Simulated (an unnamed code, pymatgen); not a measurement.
# Lattice constants of ThIr₅: measured and computed

ThIr₅ in the hexagonal space group P6/mmm, a = 5.332 Å and c = 4.268 Å, as measured (Journal of the Less-Common Metals 63, P25 (1979)). The cell and the atoms were relaxed at zero pressure with three functionals in the unnamed code.

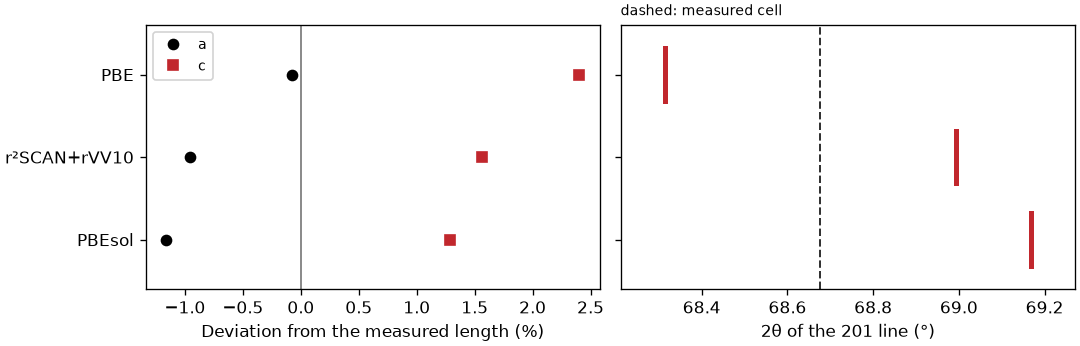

r²SCAN+rVV10 comes closest to the measured volume (−0.4 %); PBEsol gives the smallest cell (−1.1 %) and PBE the largest (+2.2 %). Measured against experiment, every functional gives a larger c/a, by 2.4 % or more. That can be an error that they share or lie with the measured cell, its temperature for one. In a powder pattern that matters: with Cr Kα radiation (2.2910 Å) the (201) line stands at 68.68° for the measured cell and between 68.31° and 69.17° for the computed ones. The computed cells leave out thermal expansion and zero-point motion, which usually make a real cell slightly larger; the temperature of the measurement isn't recorded.

| functional | a (Å) | c (Å) | volume (%) |
| --- | --- | --- | --- |
| measured | 5.332 | 4.268 |  |
| PBEsol | 5.270 | 4.323 | −1.1 |
| r²SCAN+rVV10 | 5.281 | 4.335 | −0.4 |
| PBE | 5.328 | 4.371 | +2.2 |

Wall times of the underlying runs (ThIr5), all on 2 threads of Arm Neoverse N1, shared host:

| program | run | level | atoms | k-mesh | cutoff | wall time |
| --- | --- | --- | --- | --- | --- | --- |
| pymatgen | X-ray powder pattern | – | – | – | – | 2.7 s |
| unnamed code | cell relaxation | PBEsol | 6 | 7×7×8 | 420 eV | 70 s |
| unnamed code | cell relaxation | r2SCAN+rVV10 | 6 | 7×7×8 | 500 eV | 3.2 min |
| unnamed code | cell relaxation | PBE | 6 | 7×7×8 | 420 eV | 85 s |
